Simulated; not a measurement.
# Phonons of TaC, coloured by their Grüneisen parameters

TaC in the cubic space group Fm3̄m; a = 4.440 Å. Phonons computed with PBEsol by density-functional perturbation theory on 4 × 4 × 4 wavevectors (a plane-wave cutoff of 420 eV and 16 × 16 × 16 k-points).

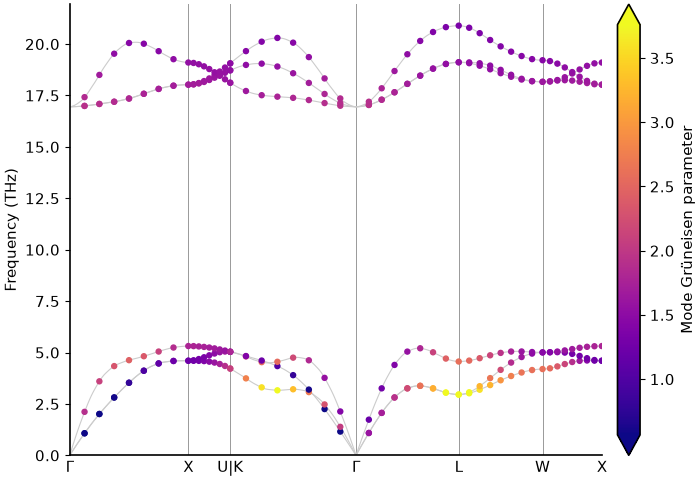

The Grüneisen parameter of a mode, −d ln ω / d ln V, tells how its frequency responds to a change of volume; here it comes from phonons at 98.5 and 101.5 % of the volume. Apart from Γ itself it runs on this path from 0.38 (between Γ and X, about 12 % of the way from Γ, 1.07 THz) to 4.04 (at L, 2.96 THz). All the modes shown soften when the crystal expands.

The run (DFPT phonons, PBEsol, TaC, 2 atoms, k-mesh 16×16×16, cutoff 420 eV, q-mesh 4×4×4) took 3.9 min on 4 threads of Arm Neoverse V1, shared host.
